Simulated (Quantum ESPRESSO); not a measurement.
# Structure of CuRhO₂

CuRhO₂, trigonal, space group R3̄m (No. 166), a = 3.073 Å and c = 16.952 Å. This is the relaxed structure, by PBEsol in Quantum ESPRESSO.

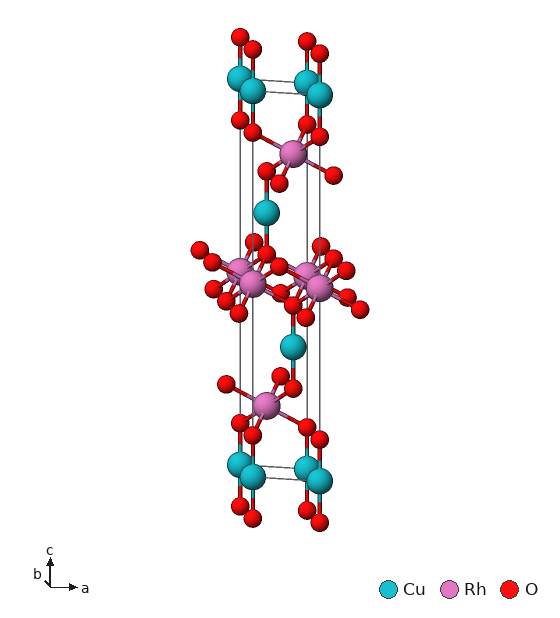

The frame is the conventional cell. Atoms beyond the cell are drawn where they complete the neighbours of those inside.

**By how many O atoms is Cu surrounded, and in which shape?** Two O, in a straight line, 1.82 Å away.

**How many O atoms surround each Rh, and how are they arranged?** Six O, at the corners of a distorted octahedron, 2.04 Å away.

**And seen from O: to which atoms is it bound?** To one Cu and three Rh.

The run (Quantum ESPRESSO's pw.x, cell relaxation, PBEsol, CuRhO2, 4 atoms, k-mesh 9×9×9, cutoff 612.3 eV) took 4.1 min on 8 MPI ranks of Intel Xeon Platinum 8259CL at 2.50GHz (Skylake/Cascade Lake), shared host.

[This study's Quantum ESPRESSO runs used version 7.5.]
